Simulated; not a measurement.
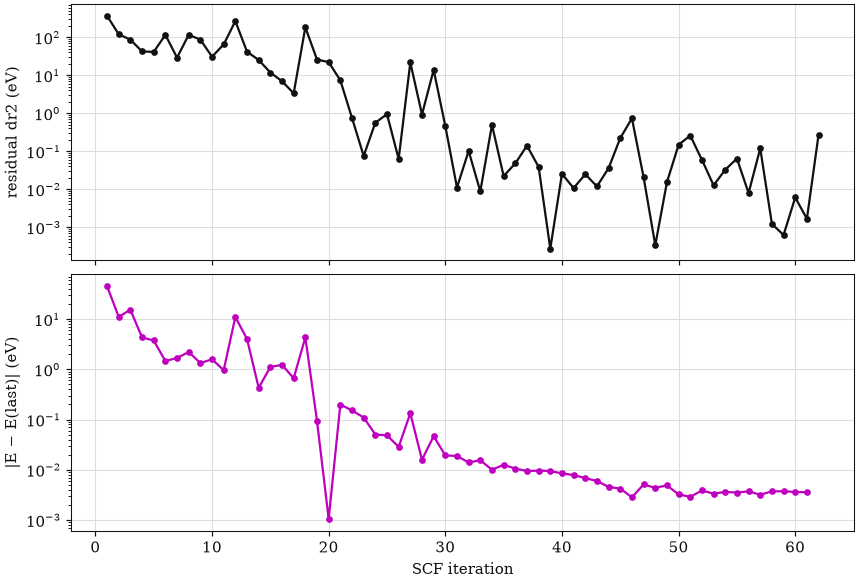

The plot shows the SCF iterations of a calculation: density residual dr2, distance of the Harris–Foulkes energy from its last value. dr2 is the charge part; the magnetisation has a residual of its own.

- system: TmAu (Pm-3m, 4 atoms in the cell)
- method: DFT, PBE, PAW, plane waves, scalar-relativistic; cutoff 420 eV, 9×6×6 k-mesh, Fermi–Dirac smearing of 0.05 eV, collinear spins
Setting under test: whole orbital fillings typed (Tm3 7 up 5 down, Tm4 5 up 7 down), symmetry off, no search for lower states.

Q: How did this run end?

A: It was still iterating, at step 62, when the time limit ended it. The residual wanders between about 3 × 10⁻⁴ and 0.27 over the last 15 steps, with no lasting fall. After iteration 60 the program gave up density mixing and went on by direct minimisation of the free energy. The program keeps the magnetisation out of the quasi-Newton mixer until iteration 17 and then restarts the mixer with it. From the first spectrum the program read the system as a metal and chose the Kerker preconditioner.

Q: What is the residual at the start and at the end?

A: It starts near 400 and ends near 0.3 eV.

Time and hardware: the run behind this (4 atoms in its input) was stopped at its time limit after 15 min of wall time on 2 threads of Arm Neoverse V1, with a peak memory of 3.9 GiB. Command: `dft run input.yaml --threads 2 --pin off --max-ram 5120MiB --backend cpu --events-out ev --progress --plain --runs-dir out`. The host was shared with other jobs. The program was a development build.
